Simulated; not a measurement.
# Run report: SnO$_{2}$, geometry relaxation

The run: geometry relaxation of SnO$_{2}$ (12 atoms in the cell). Method and program: DFT r2SCAN, scalar-relativistic, plane waves, PAW, no spin polarisation.

The structure derives from a Materials Project entry. It belongs to a series of runs on one base structure; here: 0 of 4 Sn sites taken by Ni, cell and atoms relaxed. Figures and captions count atoms from 1; the log counts them from 0 in places.

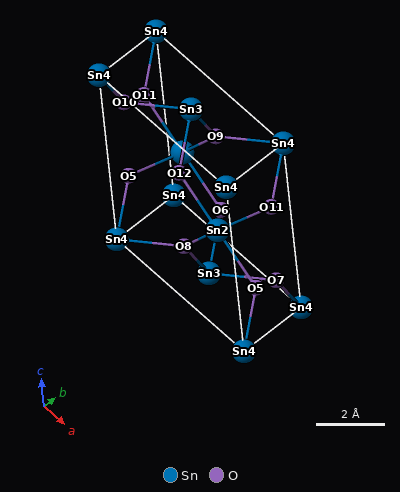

*The starting structure (ball-and-stick view of the cell of the calculation, seen slightly off an axis; atoms are numbered from 1 in the order of the input). An atom can appear more than once, as a periodic image.*

Near neighbours in the periodic cell (some may lie outside the picture): Sn has 6 O at 2.06 to 2.07 Å; O has 3 Sn at 2.06 to 2.07 Å.

Input:
```yaml
crystal:
  lattice:
    - [-4.7598181121, 0.0, 3.2007107582]
    - [4.7598181121, 0.0, 3.2007107582]
    - [0.0, 4.7600576133, -3.2007107582]
  atoms:
    - { symbol: Sn, position: [0.25, 0.75, 0.5] }
    - { symbol: Sn, position: [0.75, 0.25, 0.5] }
    - { symbol: Sn, position: [0.5, 0.5, 0.0] }
    - { symbol: Sn, position: [0.0, 0.0, 0.0] }
    - { symbol: O, position: [4.79346e-05, 0.3059102917, 0.3059582263] }
    - { symbol: O, position: [0.5000479346, 0.8059102917, 0.3059582263] }
    - { symbol: O, position: [0.9440897083, 0.7499520654, 0.1940417737] }
    - { symbol: O, position: [0.4440897083, 0.2499520654, 0.1940417737] }
    - { symbol: O, position: [0.5559102917, 0.7500479346, 0.8059582263] }
    - { symbol: O, position: [0.0559102917, 0.2500479346, 0.8059582263] }
    - { symbol: O, position: [0.9999520654, 0.6940897083, 0.6940417737] }
    - { symbol: O, position: [0.4999520654, 0.1940897083, 0.6940417737] }
basis:
  ecutwfc: 500
kpoints:
  mp_grid: { grid: [8, 8, 8] }
hamiltonian:
  xc: r2scan
scf:
  occupations: { method: gaussian, width: 0.1 }
output:
  forces: true
  stress: true
  eigenvalues: true
relax:
  adjacent_minimum: "off"
  f_tol: 0.015
  max_steps: 60
  cell: { stress_tol: 0.15 }
```

Machine: 2 threads of Intel Xeon @ 2.50GHz (Skylake/Cascade Lake), 189 GiB of memory available, shared host.

Run as:
```bash
dft run input.yaml --threads 2 --pin off --max-ram 5120MiB --backend cpu --events-out ev --progress --plain --runs-dir out
```

Log:
```
Engine: dft, x86_64-unknown-linux-gnu
Pseudopotentials: kind: paw
Pseudopotential: Sn, paw, valence charge 14, recommended cutoff 500 eV (meta_gga), Sn.paw
Pseudopotential: O, paw, valence charge 6, recommended cutoff 500 eV (meta_gga), O.paw
Functional definition: r2SCAN
  parameter k0 = 0.174
  parameter k1 = 0.065
  parameter a1 = 4.9479
  exchange = r2scan_x(k0 = k0, k1 = k1, a1 = a1)
  correlation = r2scan_c
Crystal: 12 atoms, lattice volume = 145.037 Å³
Basis set: ecut = 500 eV, 3699 PW (Γ), exchange–correlation on 180×180×180 points (64 copies of the dense FFT grid, shifted against one another)
Bands: 64, of which v1, the nominal top of the filled ones, is band 52 counted from 1 (51 counted from 0)
Symmetry: 16 space group operations
Space group: Pnnm (ITA 58), of the structure as read, at distance tolerance 5.3e-5 Å
k-points: 95 of 512
Non-local potential: Sn, projectors of the file, l = 0: 2, l = 1: 2, l = 2: 2, l = 3: 2
Non-local potential: O, projectors of the file, l = 0: 2, l = 1: 2, l = 2: 1
PAW form: soft (Blöchl's): semilocal exchange-correlation on the pseudo side does not see the compensation charge
PAW frozen core: Sn, regenerated for the run's functional (the file was generated under x = pbe(κ = 0.804, μ = 0.2195149727645171), c = pbe(β = 0.06672455060314922))
PAW frozen core: O, regenerated for the run's functional (the file was generated under x = pbe(κ = 0.804, μ = 0.2195149727645171), c = pbe(β = 0.06672455060314922))
PAW one-centre angular grid: Sn, 590 points (default); XC on 249 of its mesh's 2787 points in the sphere
PAW one-centre angular grid: O, 302 points (default); XC on 160 Gauss nodes
Initial density: superposition of atomic densities (neutral atoms: chi_scale 0, normalization atom), corrected by the library's trained network
Initial wavefunctions: pseudopotential atomic-orbital guess
Functional: x = r2scan, c = r2scan; τ floored in thin density (d = 2e-4 eV/Å³)
SCF iter   1: F=—  HF=-28704.649128 eV  |F-HF|=—  |Δ(HF+E_count)|=         —  Δρ=1.03e-2  dr2=1.10e-1  dr2_τ=5.37e-1  ethr=1.77e-3  ⟨swp⟩=5.8  Hψ=25293  notcnv=0  defer=165
preconditioner: auto → Resta (q_TF=auto, 2.581 Å⁻¹)  ε∞=3.3  [insulator: Δε(μ)=1.817 eV  Ē_g=20.811 eV  σ=0.100 eV  W_gap=1.00  n_scr=42 (ndim 8)  ℏωp=31.4 eV  f_vac=0.029  D(μ)=0.00/eV (n_scr^D=0)  ε∞_Penn≈3.3]
SCF iter   2: F=—  HF=-28704.857895 eV  |F-HF|=—  |Δ(HF+E_count)|=   2.09e-1  Δρ=6.11e-3  dr2=3.03e-2  dr2_τ=1.88e-3  ethr=1.06e-4  ⟨swp⟩=2.0  Hψ=10625  notcnv=0  defer=584
SCF iter   3: F=—  HF=-28704.855701 eV  |F-HF|=—  |Δ(HF+E_count)|=   2.19e-3  Δρ=7.21e-4  dr2=6.73e-4  dr2_τ=1.67e-4  ethr=2.92e-5  ⟨swp⟩=1.0  Hψ=5496  notcnv=0  defer=584
SCF iter   4: F=—  HF=-28704.855949 eV  |F-HF|=—  |Δ(HF+E_count)|=   2.48e-4  Δρ=2.65e-4  dr2=7.30e-5  dr2_τ=7.77e-6  ethr=6.47e-7  ⟨swp⟩=2.2  Hψ=8485  notcnv=0  defer=584
SCF iter   5: F=—  HF=-28704.856049 eV  |F-HF|=—  |Δ(HF+E_count)|=   9.95e-5  Δρ=1.39e-4  dr2=2.95e-5  dr2_τ=2.01e-6  ethr=7.01e-8  ⟨swp⟩=2.0  Hψ=8478  notcnv=0  defer=584
SCF iter   6: F=—  HF=-28704.856042 eV  |F-HF|=—  |Δ(HF+E_count)|=   6.77e-6  Δρ=6.48e-5  dr2=6.12e-6  dr2_τ=1.88e-7  ethr=2.84e-8  ⟨swp⟩=2.1  Hψ=9630  notcnv=0  defer=584
SCF iter   7: F=—  HF=-28704.856040 eV  |F-HF|=—  |Δ(HF+E_count)|=   1.57e-6  Δρ=1.15e-5  dr2=1.72e-7  dr2_τ=7.96e-9  ethr=5.89e-9  ⟨swp⟩=2.0  Hψ=7716  notcnv=0  defer=584
SCF iter   8: F=-28704.856040 eV  HF=-28704.856040 eV  |F-HF|=6.55e-11  |Δ(HF+E_count)|=   2.66e-8  Δρ=1.16e-6  dr2=1.47e-9  dr2_τ=7.98e-11  ethr=9.62e-11  ⟨swp⟩=12.8  Hψ=28534  notcnv=0
SCF 1 converged in 8 iterations: F = -28704.856040 eV  dr2 = 1.47e-9
  greatest PAW one-centre occupation: 0.996 electrons in one spin orbital (limit 2), on the Sn atom at site 3 (counted from 0), in its partial waves of l = 2
relax step   1: F+E_penalty+E_count = -28704.85604044 eV  Δ(F+E_penalty+E_count) = +0.000e0 eV  max|allowed force component| = 2.791e-4 eV/Å  Δτ_max = 0.0000 Å  P = +0.006 GPa  Ω = 145.037 Å³  (8 SCF iters, dr2 threshold 1.00e-7 eV, accepted)
Initial density: handed on by an earlier stage of this run
Initial wavefunctions: pseudopotential atomic-orbital guess (no wavefunctions were taken with the density)
iter 1 solved again at ethr=6.93e-8 eV; its pass at ethr=3.10e-3 eV (dr2=7.21e-5 eV) is discarded
SCF iter   1: F=—  HF=-28704.855953 eV  |F-HF|=—  |Δ(HF+E_count)|=         —  Δρ=8.86e-7  dr2=9.83e-10  dr2_τ=9.52e-11  ethr=6.93e-8  ⟨swp⟩=3.4  Hψ=42865  notcnv=0
eigensolver tolerance schedule: the retry pair's looser diagonalisation over-reported the residual by 73299.39 of it (diagonalisation noise at an unbounded share of the residual, at the tolerance the schedule requests for it); recorded, not acted on — ethr = c·dr2/N_el stays at c = 1.0e-1
preconditioner: auto → Resta (q_TF=auto, 2.581 Å⁻¹)  ε∞=3.3  [insulator: Δε(μ)=1.768 eV  Ē_g=20.780 eV  σ=0.100 eV  W_gap=1.00  n_scr=42 (ndim 8)  ℏωp=31.4 eV  f_vac=0.030  D(μ)=0.00/eV (n_scr^D=0)  ε∞_Penn≈3.3]
SCF iter   2: F=—  HF=-28704.856040 eV  |F-HF|=—  |Δ(HF+E_count)|=   8.72e-5  Δρ=8.81e-7  dr2=8.91e-10  dr2_τ=1.15e-10  ethr=1.00e-12  ⟨swp⟩=11.6  Hψ=33743  notcnv=0
SCF iter   3: F=-28704.856040 eV  HF=-28704.856040 eV  |F-HF|=1.46e-11  |Δ(HF+E_count)|=  2.91e-11  Δρ=3.34e-7  dr2=1.78e-10  dr2_τ=2.30e-11  ethr=1.00e-12  ⟨swp⟩=3.0  Hψ=20944  notcnv=0
SCF 2 converged in 3 iterations: F = -28704.856040 eV  dr2 = 1.78e-10
relax step   2: F+E_penalty+E_count = -28704.85604044 eV  Δ(F+E_penalty+E_count) = -3.383e-10 eV  max|allowed force component| = 2.768e-4 eV/Å  Δτ_max = 0.0000 Å  P = +0.006 GPa  Ω = 145.037 Å³  stress off target by 8.91e-3 GPa  SCF on the basis re-selected at this cell (its energy is not comparable with the rows above)  (3 SCF iters)
```

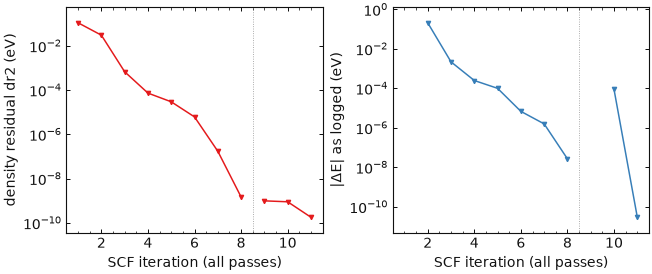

*Convergence of the self-consistent field: density residual dr2 and size of the energy change against the SCF iteration. The dotted lines part the SCF passes of the relaxation: geometry steps, rejected trials and re-solves on a re-selected basis.*

The passes take 8 and 3 iterations.

```
basis re-selected at this cell: Δ(F+E_penalty+E_count) = -3.383e-10 eV, ΔP = +0.000 GPa vs the last step (what re-selecting the basis moved, of the pressure what is left beyond the Pulay correction that the steps carried, after the strain that the cell walked since its last selection, with what the two solves' SCF thresholds leave and, on support functions, any second-order correction that the steps lacked; it is no measure of the basis error at this ecutwfc). This SCF's stress stands 8.91e-3 GPa from its target on what of the cell is left free (relax.cell.stress_tol is 1.50e-1 GPa) and its largest allowed force component is 2.77e-4 eV/Å (relax.f_tol is 1.50e-2 eV/Å): within both
SCF converged after 3 iterations
Free energy (F): -28704.856040 eV
Harris-Foulkes:  -28704.856040 eV  (|F-HF|=1.46e-11)
Internal energy: -28704.856040 eV  (E = F + TS)
E sigma→0 (E₀):  -28704.856040 eV
Fermi energy:    9.765314 eV
--- Per-component energies (eV) ---
  E_band       = -329.851659
  E_kinetic    = 2171.497153
  E_local      = -5771.005096  (includes V_loc(G=0)·N_el)
  E_nonlocal   = 263.082087
  E_hartree    = 3004.142231
  E_xc         = -2071.626868
  E_vxc        = -1245.364786  (∫ρ·V_xc dr)
  E_paw        = -17972.586608  (= ΣΔE_a)
  E_vpaw       = -1834.947979  (= ΣTr[D̂ρ^β])
  E_aug_tail   = 0.007817  (compensation charges beyond the density's cutoff)
  E_vtau       = 78.594122  (kinetic-family band-sum trace: ∫τ·v_τ [+ j·A + Jᵃ·Aᵃ] dr)
  E_ewald      = -8331.052508
  E_core_change = 2.685752  (= ΣΔE_core)
  E_smearing   = -0.000000  (= −TS)
  E_closure    = 0.000000  (closes the sum)
  Σ components = -28704.856040   (vs F -28704.856040, Δ=0.00e0)
--- Forces (eV/Å), atoms counted from 1 ---
  atom   1  Sn     0.00000000     0.00000000     0.00000000
  atom   2  Sn     0.00000000     0.00000000     0.00000000
  atom   3  Sn     0.00000000    -0.00000000     0.00000000
  atom   4  Sn     0.00000000    -0.00000000     0.00000000
  atom   5  O      0.00005185    -0.00027679     0.00000000
  atom   6  O      0.00005185    -0.00027679     0.00000000
  atom   7  O      0.00005185     0.00027679    -0.00000000
  atom   8  O      0.00005185     0.00027679    -0.00000000
  atom   9  O     -0.00005185    -0.00027679    -0.00000000
  atom  10  O     -0.00005185    -0.00027679     0.00000000
  atom  11  O     -0.00005185     0.00027679     0.00000000
  atom  12  O     -0.00005185     0.00027679     0.00000000
  max |Σ_I F_I| component: 3.47e-18 eV/Å
--- Stress (GPa, compression-positive) ---
        0.004219       0.000000      -0.000000
        0.000000       0.003973       0.000000
        0.000000       0.000000       0.008915
  P = ⅓ Tr σ = 0.0057 GPa (0.057 kbar)
--- Band table (eV; the first three rows and the last of 95) ---
  k-point 0: bands = ["-12.8773", "-12.6090", "-12.6090", "-12.0929", "-12.0929", "-11.9925", "-11.7006", "-11.6829", "-11.6829", "-11.6293", "-11.5584", "-11.5486", "-11.5486", "-11.4915", "-11.4915", "-11.4746", "-11.4519", "-11.4519", "-11.4416", "-11.4416", "-10.8097", "-9.1442", "-9.1440", "-8.9726", "-8.9726", "-7.6350", "-7.6350", "-7.1851", "0.8339", "1.0340", "1.0340", "3.9191", "3.9191", "4.8628", "4.8643", "4.9859", "5.7586", "6.3757", "6.3757", "6.5409", "6.5409", "6.9242", "7.0042", "7.6777", "7.6779", "7.9321", "7.9321", "8.0324", "8.0324", "8.1139", "8.1140", "8.8813", "10.6494", "14.3918", "14.3918", "15.7007", "15.9300", "15.9306", "18.5318", "18.5318", "20.0161", "20.3351", "20.7766", "20.7766"]
  k-point 1: bands = ["-12.8510", "-12.6504", "-12.6504", "-12.0256", "-12.0256", "-12.0209", "-11.7014", "-11.6818", "-11.6817", "-11.6587", "-11.5548", "-11.5503", "-11.5503", "-11.4913", "-11.4913", "-11.4773", "-11.4503", "-11.4503", "-11.4430", "-11.4430", "-10.7680", "-9.2362", "-9.0635", "-9.0635", "-9.0366", "-7.5732", "-7.5732", "-7.2295", "0.9363", "1.1348", "1.1348", "3.9619", "3.9619", "4.5819", "4.9394", "5.0459", "5.6823", "5.6823", "5.8529", "6.8212", "7.1124", "7.1154", "7.1154", "7.6823", "7.6951", "7.8028", "7.8804", "7.8804", "7.9892", "7.9892", "8.1248", "8.8034", "11.0501", "14.5577", "14.5577", "15.5398", "15.9955", "16.0993", "18.5151", "18.5151", "20.1880", "20.4885", "20.6864", "20.6864"]
  k-point 2: bands = ["-12.7731", "-12.7260", "-12.7260", "-12.1247", "-11.8835", "-11.8835", "-11.7038", "-11.7015", "-11.6790", "-11.6788", "-11.5532", "-11.5532", "-11.5448", "-11.4908", "-11.4908", "-11.4852", "-11.4465", "-11.4465", "-11.4464", "-11.4462", "-10.6392", "-9.4792", "-9.2646", "-9.2646", "-8.7544", "-7.4475", "-7.4475", "-7.3751", "1.2428", "1.4235", "1.4235", "3.9297", "3.9992", "3.9992", "4.9766", "4.9766", "5.1601", "5.2205", "6.1200", "6.5571", "7.1657", "7.2736", "7.4136", "7.4136", "7.6946", "7.7214", "7.8803", "7.8803", "7.9025", "7.9025", "8.1547", "8.6024", "11.9209", "15.0210", "15.0210", "15.2047", "16.1992", "16.3838", "18.3711", "18.3711", "20.5361", "20.6697", "20.6697", "20.9285"]
  k-point 94: bands = ["-12.5971", "-12.5971", "-12.5936", "-12.5936", "-12.0764", "-12.0764", "-11.6853", "-11.6853", "-11.6794", "-11.6794", "-11.5462", "-11.5462", "-11.5093", "-11.5093", "-11.4973", "-11.4973", "-11.4586", "-11.4586", "-11.4406", "-11.4406", "-9.2567", "-9.2567", "-9.1368", "-9.1368", "-8.9505", "-8.9505", "-7.5626", "-7.5626", "1.8238", "1.8238", "3.4472", "3.4472", "4.7081", "4.7081", "5.0346", "5.0346", "5.1709", "5.1709", "5.9248", "5.9248", "6.3079", "6.3079", "6.9316", "6.9316", "7.2201", "7.2201", "7.5995", "7.5995", "7.6195", "7.6195", "7.9639", "7.9639", "14.3135", "14.3135", "15.7368", "15.7368", "17.0944", "17.0944", "19.4134", "19.4134", "20.4284", "20.4284", "20.7873", "20.7873"]
--- Relaxed structure (1 steps of the walk, 1 accepted, 1 SCFs on fresh bases) ---
  F+E_penalty+E_count = -28704.85604044 eV   max|allowed force component| = 2.768e-4 eV/Å   (the final SCF, on the basis selected at the relaxed cell)
  cell:  # Å, volume = 145.0371 Å³
    - [-4.7598181121, 0.0, 3.2007107582]
    - [4.7598181121, 0.0, 3.2007107582]
    - [0.0, 4.7600576133, -3.2007107582]
  atoms:
    - { symbol: Sn, position: [0.25, 0.75, 0.5] }
    - { symbol: Sn, position: [0.75, 0.25, 0.5] }
    - { symbol: Sn, position: [0.5, 0.5, 0.0] }
    - { symbol: Sn, position: [0.0, 0.0, 0.0] }
    - { symbol: O, position: [4.7934600000004025e-5, 0.3059102917, 0.3059582263] }
    - { symbol: O, position: [0.5000479346000001, 0.8059102917, 0.3059582263] }
    - { symbol: O, position: [0.9440897083000002, 0.7499520654, 0.1940417737] }
    - { symbol: O, position: [0.44408970830000005, 0.2499520654000001, 0.1940417737] }
    - { symbol: O, position: [0.5559102917, 0.7500479346, 0.8059582262999999] }
    - { symbol: O, position: [0.05591029169999995, 0.25004793459999997, 0.8059582262999999] }
    - { symbol: O, position: [0.9999520654000003, 0.6940897083000002, 0.6940417737] }
    - { symbol: O, position: [0.4999520654000001, 0.19408970830000002, 0.6940417737] }
```

Trajectory as extended XYZ (Å, eV, eV/Å), 2 frames, from step=1 to step=2:
```
12
Lattice="-4.7598 0.0000 3.2007 4.7598 0.0000 3.2007 0.0000 4.7601 -3.2007" Properties=species:S:1:pos:R:3:forces:R:3 step=1 energy=-28704.85604 pressure_GPa=0.01
Sn    2.3799    2.3800    1.6004    0.0000   0.0000   0.0000
Sn   -2.3799    2.3800    1.6004    0.0000   0.0000   0.0000
Sn    0.0000    0.0000    3.2007    0.0000   0.0000   0.0000
Sn    0.0000    0.0000    0.0000    0.0000   0.0000   0.0000
O     1.4558    1.4564    0.0000    0.0001  -0.0003   0.0000
O     1.4558    1.4564    3.2007    0.0001  -0.0003   0.0000
O    -0.9241    0.9236    4.8011    0.0001   0.0003   0.0000
O    -0.9241    0.9236    1.6004    0.0001   0.0003   0.0000
O     0.9241    3.8364    1.6004   -0.0001  -0.0003   0.0000
O     0.9241    3.8364   -1.6004   -0.0001  -0.0003   0.0000
O    -1.4558    3.3037    3.2007   -0.0001   0.0003   0.0000
O    -1.4558    3.3037    0.0000   -0.0001   0.0003   0.0000
12
Lattice="-4.7598 0.0000 3.2007 4.7598 0.0000 3.2007 0.0000 4.7601 -3.2007" Properties=species:S:1:pos:R:3:forces:R:3 step=2 energy=-28704.85604 pressure_GPa=0.01
Sn    2.3799    2.3800    1.6004    0.0000   0.0000   0.0000
Sn   -2.3799    2.3800    1.6004    0.0000   0.0000   0.0000
Sn    0.0000    0.0000    3.2007    0.0000   0.0000   0.0000
Sn    0.0000    0.0000    0.0000    0.0000   0.0000   0.0000
O     1.4558    1.4564    0.0000    0.0001  -0.0003   0.0000
O     1.4558    1.4564    3.2007    0.0001  -0.0003   0.0000
O    -0.9241    0.9236    4.8011    0.0001   0.0003   0.0000
O    -0.9241    0.9236    1.6004    0.0001   0.0003   0.0000
O     0.9241    3.8364    1.6004   -0.0001  -0.0003   0.0000
O     0.9241    3.8364   -1.6004   -0.0001  -0.0003   0.0000
O    -1.4558    3.3037    3.2007   -0.0001   0.0003   0.0000
O    -1.4558    3.3037    0.0000   -0.0001   0.0003   0.0000
```

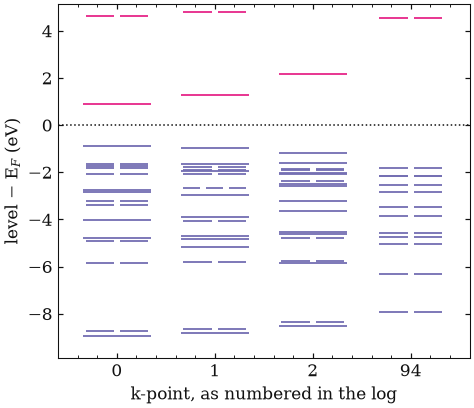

*Kohn–Sham levels near the Fermi level (dotted) at the few k-points that the log prints; levels within 0.02 eV of each other stand side by side.*

Among these points the highest filled and lowest empty levels are 1.77 eV apart, which is the gap on the mesh.

Results in brief:

```csv
quantity,value
outcome,converged
space group (tolerance 0.01 Å),P4₂/mnm (136)
electrons treated,104
free energy,−28704.8560 eV
Fermi energy,9.765 eV
gap on the k-point mesh,1.77 eV
pressure,0.01 GPa
final volume,145.04 Å³
largest force (length of the vector) at the end,under 0.001 eV/Å
final cell,"a = 5.736 Å, b = 5.736 Å, c = 5.736 Å, α = 108.14°, β = 108.14°, γ = 112.16°"
wall time,3.1 min (CPU time 6.1 min)
peak memory,1.3 GiB
```
